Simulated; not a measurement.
# Single-point calculation of Ni

Ni (3 atoms in the cell), computed with DFT PBE, scalar-relativistic, plane waves, PAW, spin-polarised.

The structure derives from a Materials Project entry. It belongs to a series of runs on one base structure; here: band edges of the strained film's bulk. Figures and captions count atoms from 1; the log counts them from 0 in places.

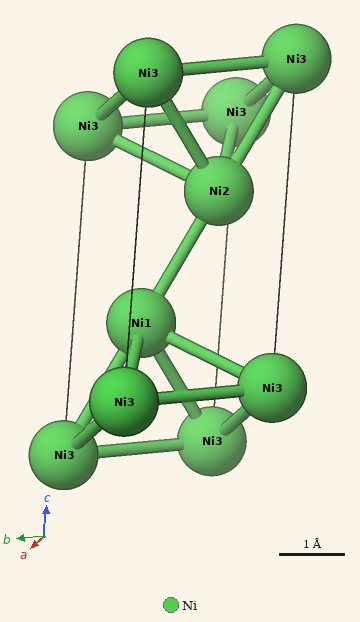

Figure 1. The structure (ball-and-stick view of the reduced cell, seen at an oblique angle; atoms are numbered from 1 in the order of the input). An atom can appear more than once, as a periodic image. Near neighbours in the periodic cell (some may lie outside the picture): Ni has 12 Ni at 2.37 to 2.59 Å.

### Key numbers

```json
{"quantity": "outcome", "value": "converged"}
{"quantity": "space group (tolerance 0.01 Å)", "value": "P-1 (2)"}
{"quantity": "electrons treated", "value": "54"}
{"quantity": "free energy", "value": "−17519.0454 eV"}
{"quantity": "Fermi energy", "value": "18.884 eV"}
{"quantity": "gap on the k-point mesh", "value": "none (metallic)"}
{"quantity": "net moment of the cell", "value": "1.85 μB"}
{"quantity": "integrated absolute moment", "value": "2.11 μB"}
{"quantity": "pressure", "value": "7.98 GPa"}
{"quantity": "largest force (length of the vector)", "value": "under 0.001 eV/Å"}
{"quantity": "hardware", "value": "8 threads of Intel Xeon (Granite Rapids), 192 GiB of memory available, shared host"}
{"quantity": "wall time", "value": "12 s (CPU time 81 s)"}
{"quantity": "peak memory", "value": "1.5 GiB"}
```

### The input
```yaml
crystal:
  lattice:
    - [6.1665687705, 6.85e-07, -0.0146304928]
    - [-1.5416415009, 6.2270998738, 0.0042407296]
    - [1.3855219159, 1.868207378, 0.8209468287]
  atoms:
    - { symbol: Ni, position: [0.3333333333, 0.6666666667, 0.0], spin: 0.72 }
    - { symbol: Ni, position: [0.6666666667, 0.3333333333, 0.0], spin: 0.72 }
    - { symbol: Ni, position: [0.0, 0.0, 0.0], spin: 0.72 }
basis:
  ecutwfc: 420
kpoints:
  mp_grid: { grid: [6, 6, 41] }
hamiltonian:
  xc: pbe
scf:
  occupations: { method: gaussian, width: 0.1 }
output:
  forces: true
  stress: true
  eigenvalues: true
  populations: true
magnetization:
  spin_polarized: true
```

Launched with:
```bash
dft run input.yaml --threads 8 --pin off --max-ram 28672MiB --backend cpu --events-out ev --progress --plain --runs-dir out
```

### What the program printed
```
basis.fft_grid_basis auto: the FFT boxes are laid along the combinations [[1, 1, -3], [-1, 0, 1], [0, 0, 1]] of the cell's own vectors, 2.593, 5.201 and 2.467 Å long. The dense box has 30×36×18 points. Along the cell's own vectors, as sized, it would have 45×45×18, 1.88 times as many. basis.fft_grid_basis: typed keeps the cell's own vectors: state it where this run's energies or levels are differenced outside the engine with another run's, or held beside a run that keeps those vectors.
Engine: dft, x86_64-unknown-linux-gnu
Pseudopotentials: kind: paw
Pseudopotential: Ni, paw, valence charge 18, recommended cutoff 420 eV (normal), Ni.paw
Functional definition: PBE
  parameter kappa = 0.804
  parameter beta = 0.06672455060314922
  exchange = pbe_x(kappa = kappa, mu = beta*pi^2/3)
  correlation = pbe_c(beta = beta)
Crystal: 3 atoms, lattice volume = 31.644 Å³
Basis set: ecut = 420 eV, 617 PW (Γ), FFT grids on a1+a2−3a3, −a1+a3, a3, exchange–correlation on 60×72×36 points (8 copies of the dense FFT grid, shifted against one another)
Bands: 34, of which v1, the nominal top of the filled ones, is band 27 counted from 1 (26 counted from 0)
Symmetry: 6 space group operations
Space group: P-1 (ITA 2), of the structure as read, at distance tolerance 3.2e-5 Å
Magnetic group: BNS 2.4 (UNI 4), of the structure as read, at distance tolerance 3.2e-5 Å
k-points: 740 of 1476
Non-local potential: Ni, projectors of the file, l = 0: 3, l = 1: 2, l = 2: 3, l = 3: 1
PAW form: soft (Blöchl's): semilocal exchange-correlation on the pseudo side does not see the compensation charge
PAW one-centre angular grid: Ni, 590 points (default); XC on 64 Gauss nodes
Initial density: superposition of atomic densities (chi_scale 0.1, normalization cell)
Starting moments: Σ|m| = 2.16 μB on 3 of 3 sites
Initial wavefunctions: pseudopotential atomic-orbital guess
Functional: x = pbe(κ = 0.804, μ = 0.2195149727645171), c = pbe(β = 0.06672455060314922)
SCF iter   1: F=—  HF=-17516.540830 eV  |F-HF|=—  |Δ(HF+E_count)|=         —  Δρ=8.41e-2 (↑1.39e-2 ↓8.41e-2)  dr2=1.70e0  dr2_m=4.04e-1  M=2.450 μB ∫|m|=2.586 μB  β_m=0.30  ethr=3.10e-3  ⟨swp⟩=4.8  Hψ=160636  notcnv=0
Mixer restart at iter 1: flushing history
preconditioner: auto → Kerker (q_TF=auto, 2.982 Å⁻¹)  [metal: Δε(μ)=0.000 eV  Ē_g=8.996 eV  σ=0.100 eV  W_gap=0.00  n_scr=12 (ndim 8)  ℏωp=36.2 eV  f_vac=0.000  D(μ)=4.76/eV (n_scr^D=76)]
spin=Collinear: Kerker preconditioning applied to the charge; magnetization (m = ρ↑ − ρ↓) channel mixes plain (no charge-response kernel on spin).
SCF iter   2: F=—  HF=-17516.345692 eV  |F-HF|=—  |Δ(HF+E_count)|=   1.95e-1  Δρ=2.64e-2 (↑2.64e-2 ↓1.96e-2)  dr2=3.91e-2  dr2_m=1.11e-1  M=2.283 μB ∫|m|=2.447 μB  β_m=0.32  ethr=3.10e-3  ⟨swp⟩=2.8  Hψ=86340  notcnv=0  defer=2243
SCF iter   3: F=—  HF=-17517.364423 eV  |F-HF|=—  |Δ(HF+E_count)|=    1.02e0  Δρ=2.02e-2 (↑2.02e-2 ↓1.07e-2)  dr2=7.06e-2  dr2_m=2.40e-2  M=2.173 μB ∫|m|=2.360 μB  β_m=0.56  ethr=7.24e-5  ⟨swp⟩=2.3  Hψ=86755  notcnv=0  defer=2243
SCF iter   4: F=—  HF=-17518.742732 eV  |F-HF|=—  |Δ(HF+E_count)|=    1.38e0  Δρ=2.35e-2 (↑1.22e-2 ↓2.35e-2)  dr2=2.19e-1  dr2_m=1.32e-2  M=1.953 μB ∫|m|=2.188 μB  β_m=0.62  ethr=7.24e-5  ⟨swp⟩=2.3  Hψ=94317  notcnv=0  defer=2243
SCF iter   5: F=—  HF=-17518.972324 eV  |F-HF|=—  |Δ(HF+E_count)|=   2.30e-1  Δρ=3.77e-3 (↑3.75e-3 ↓3.77e-3)  dr2=1.03e-2  dr2_m=3.80e-4  M=1.905 μB ∫|m|=2.147 μB  β_m=0.89  ethr=7.24e-5  ⟨swp⟩=2.1  Hψ=93610  notcnv=0  defer=2242
SCF iter   6: F=—  HF=-17519.045312 eV  |F-HF|=—  |Δ(HF+E_count)|=   7.30e-2  Δρ=5.26e-4 (↑4.93e-4 ↓5.26e-4)  dr2=2.21e-4  dr2_m=6.15e-6  M=1.854 μB ∫|m|=2.108 μB  β_m=0.94  ethr=1.91e-5  ⟨swp⟩=2.2  Hψ=96353  notcnv=0  defer=2387
SCF iter   7: F=—  HF=-17519.045407 eV  |F-HF|=—  |Δ(HF+E_count)|=   9.51e-5  Δρ=4.98e-4 (↑1.33e-4 ↓4.98e-4)  dr2=6.74e-5  dr2_m=1.67e-5  M=1.854 μB ∫|m|=2.108 μB  β_m=0.97  ethr=4.10e-7  ⟨swp⟩=2.5  Hψ=81127  notcnv=0  defer=2370
SCF iter   8: F=—  HF=-17519.045406 eV  |F-HF|=—  |Δ(HF+E_count)|=   1.10e-6  Δρ=3.60e-5 (↑2.15e-5 ↓3.60e-5)  dr2=4.73e-7  dr2_m=7.04e-8  M=1.853 μB ∫|m|=2.108 μB  β_m=0.99  ethr=1.25e-7  ⟨swp⟩=2.0  Hψ=66875  notcnv=0  defer=2372
SCF iter   9: F=—  HF=-17519.045406 eV  |F-HF|=—  |Δ(HF+E_count)|=   1.17e-8  Δρ=5.97e-5 (↑1.97e-5 ↓5.97e-5)  dr2=1.11e-6  dr2_m=1.45e-7  M=1.853 μB ∫|m|=2.108 μB  β_m=0.99  ethr=8.75e-10  ⟨swp⟩=2.0  Hψ=82950  notcnv=0  defer=2372
SCF iter  10: F=—  HF=-17519.045406 eV  |F-HF|=—  |Δ(HF+E_count)|=   4.75e-8  Δρ=5.94e-6 (↑2.29e-6 ↓5.94e-6)  dr2=1.20e-8  dr2_m=1.32e-9  M=1.853 μB ∫|m|=2.108 μB  β_m=0.99  ethr=8.75e-10  ⟨swp⟩=2.0  Hψ=71637  notcnv=0  defer=2372
SCF iter  11: F=-17519.045406 eV  HF=-17519.045406 eV  |F-HF|=2.15e-10  |Δ(HF+E_count)|=   2.41e-9  Δρ=6.50e-7 (↑6.16e-7 ↓6.50e-7)  dr2=2.38e-10  dr2_m=4.97e-12  M=1.853 μB ∫|m|=2.108 μB  ethr=2.22e-11  ⟨swp⟩=6.5  Hψ=192200  notcnv=0
SCF 1 converged in 11 iterations: F = -17519.045406 eV  dr2 = 2.38e-10
  greatest PAW one-centre occupation: 1.001 electrons in one spin orbital (limit 2), on the Ni atom at site 2 (counted from 0), in its partial waves of l = 1
```

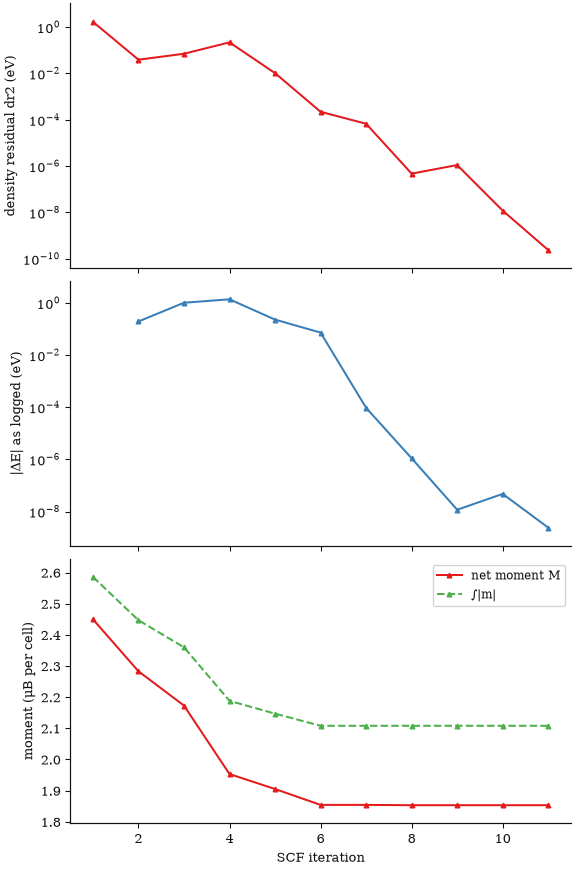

Figure 2. Convergence of the self-consistent field: density residual dr2, size of the energy change and magnetic moment against the SCF iteration. The residual falls unevenly and jumps up by a factor of two or more 2 times on the way down. The net moment goes from 2.5 to 1.9 μB per cell.

```
SCF converged after 11 iterations
Magnetization: 1.8533 μB (27.9266 up, 26.0734 down)
Absolute magnetization: 2.1104 μB (∫|ρ↑−ρ↓|, with the PAW one-centre terms)
Spin contamination: 0.0195 ħ² per cell (⟨S²⟩ above its minimum at these occupations)
Per-site moments (μB) at R_I (Å): [(0.6570580880212006, 0.9780806289621571), (0.6570580880212005, 0.9780806289621571), (0.6570580880212007, 0.9780806289621571)]
Free energy (F): -17519.045406 eV
Harris-Foulkes:  -17519.045406 eV  (|F-HF|=2.15e-10)
Internal energy: -17519.020505 eV  (E = F + TS)
E sigma→0 (E₀):  -17519.032956 eV
Entropy (-TS):   -0.024902 eV (-8.301 meV/atom)
Fermi energy:    18.884201 eV
--- Per-component energies (eV) ---
  E_band       = -817.430662
  E_kinetic    = 848.564513
  E_local      = -10166.651243  (includes V_loc(G=0)·N_el)
  E_nonlocal   = 1906.222725
  E_hartree    = 4248.920075
  E_xc         = -255.382250
  E_vxc        = -329.385181  (∫ρ·V_xc dr)
  E_paw        = -4888.371177  (= ΣΔE_a)
  E_vpaw       = -1574.021331  (= ΣTr[D̂ρ^β])
  E_aug_tail   = 0.001605  (compensation charges beyond the density's cutoff)
  E_ewald      = -9212.324751
  E_smearing   = -0.024902  (= −TS)
  E_closure    = -0.000000  (closes the sum)
  Σ components = -17519.045406   (vs F -17519.045406, Δ=0.00e0)
--- Forces (eV/Å), atoms counted from 1 ---
  atom   1  Ni     0.00000000     0.00000000     0.00000000
  atom   2  Ni    -0.00000000     0.00000000     0.00000000
  atom   3  Ni     0.00000000     0.00000000     0.00000000
  max |Σ_I F_I| component: 1.02e-26 eV/Å
--- Stress (GPa, compression-positive) ---
       18.949731       1.032401      -0.040902
        1.032401       4.992872      -0.011589
       -0.040900      -0.011590       0.009738
  P = ⅓ Tr σ = 7.9841 GPa (79.841 kbar)
--- Band table (eV; the first three rows and the last of 1480) ---
  k-point 0 ↑: bands = ["-84.8085", "-84.7627", "-84.7627", "-45.2373", "-45.2373", "-45.1587", "-45.1587", "-45.1083", "-45.1083", "-45.1076", "-45.0253", "-45.0137", "9.5608", "13.9601", "13.9601", "14.9806", "14.9806", "16.0103", "16.3654", "16.7362", "17.3309", "17.6673", "17.6673", "17.7776", "17.7776", "17.9153", "18.0772", "18.0772", "18.3070", "18.3070", "33.9433", "33.9433", "36.2395", "36.2395"]
  k-point 1 ↑: bands = ["-84.8072", "-84.7627", "-84.7627", "-45.2397", "-45.2378", "-45.1646", "-45.1555", "-45.1099", "-45.1096", "-45.1024", "-45.0281", "-45.0188", "9.7024", "14.0361", "14.0427", "15.0126", "15.0195", "15.9802", "16.4011", "16.7543", "17.2648", "17.3037", "17.3044", "17.6623", "17.6977", "17.9204", "18.1411", "18.1562", "18.7215", "18.7479", "32.4933", "32.6840", "35.9558", "36.3643"]
  k-point 2 ↑: bands = ["-84.8037", "-84.7628", "-84.7627", "-45.2430", "-45.2428", "-45.1691", "-45.1586", "-45.1171", "-45.1041", "-45.0943", "-45.0377", "-45.0319", "10.1205", "14.2309", "14.2554", "15.1169", "15.1437", "15.8952", "16.5026", "16.7544", "16.7928", "16.8347", "17.2418", "17.4442", "17.5250", "17.9446", "18.1963", "18.2326", "19.3908", "19.4592", "30.2145", "30.4543", "35.7200", "36.3380"]
  k-point 739 ↓: bands = ["-83.9384", "-83.9327", "-83.9317", "-44.5043", "-44.4777", "-44.4700", "-44.3545", "-44.3460", "-44.3339", "-44.3269", "-44.3144", "-44.2950", "14.2964", "15.1172", "15.1295", "15.1944", "15.5696", "15.5869", "17.2136", "17.2175", "18.3868", "18.4179", "18.9179", "19.0862", "19.0915", "19.1404", "19.3891", "20.1786", "24.5852", "24.7280", "27.6624", "28.3890", "28.6344", "29.1590"]
--- Löwdin populations: 3 sites ---
  site symbol       q [e]    m [muB]
     0     Ni     17.7792     0.6461
     1     Ni     17.7792     0.6461
     2     Ni     17.7792     0.6461
  spilling = 0.012265 (of n_electrons = 54.000000)
```

### File populations.tsv
```
# site	symbol	l	j	q_up	q_dn
# orbitals = lowdin
# n_electrons = 54.000000
# spilling = 0.012265
0	Ni	0_3S	-	0.997776	0.997849
0	Ni	0_4S	-	0.468766	0.481138
0	Ni	1_3P	-	2.998968	2.998936
0	Ni	2_3D	-	4.747179	4.088617
1	Ni	0_3S	-	0.997776	0.997849
1	Ni	0_4S	-	0.468766	0.481138
1	Ni	1_3P	-	2.998968	2.998936
1	Ni	2_3D	-	4.747179	4.088617
2	Ni	0_3S	-	0.997776	0.997849
2	Ni	0_4S	-	0.468766	0.481138
2	Ni	1_3P	-	2.998968	2.998936
2	Ni	2_3D	-	4.747179	4.088617
```

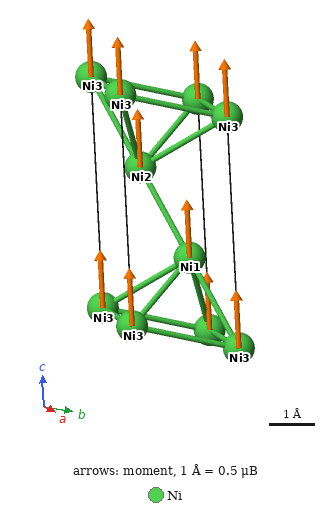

Figure 3. Magnetic moments of the sites as orange arrows (ball-and-stick view of the reduced cell, seen slightly off an axis; atoms are numbered from 1 in the order of the input); small moments hardly show. The run is collinear, so the axis drawn is arbitrary. Site moments: all 3 Ni atoms (0.66 μB). They are counted near the atoms and needn't add up to the moment of the cell.

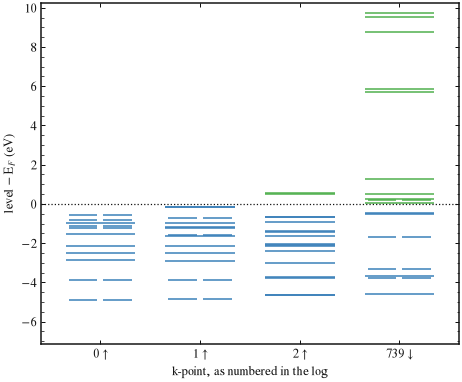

Figure 4. Kohn–Sham levels near the Fermi level (dotted) at the few k-points that the log prints; levels within 0.02 eV of each other stand side by side. The system is metallic on the full mesh.
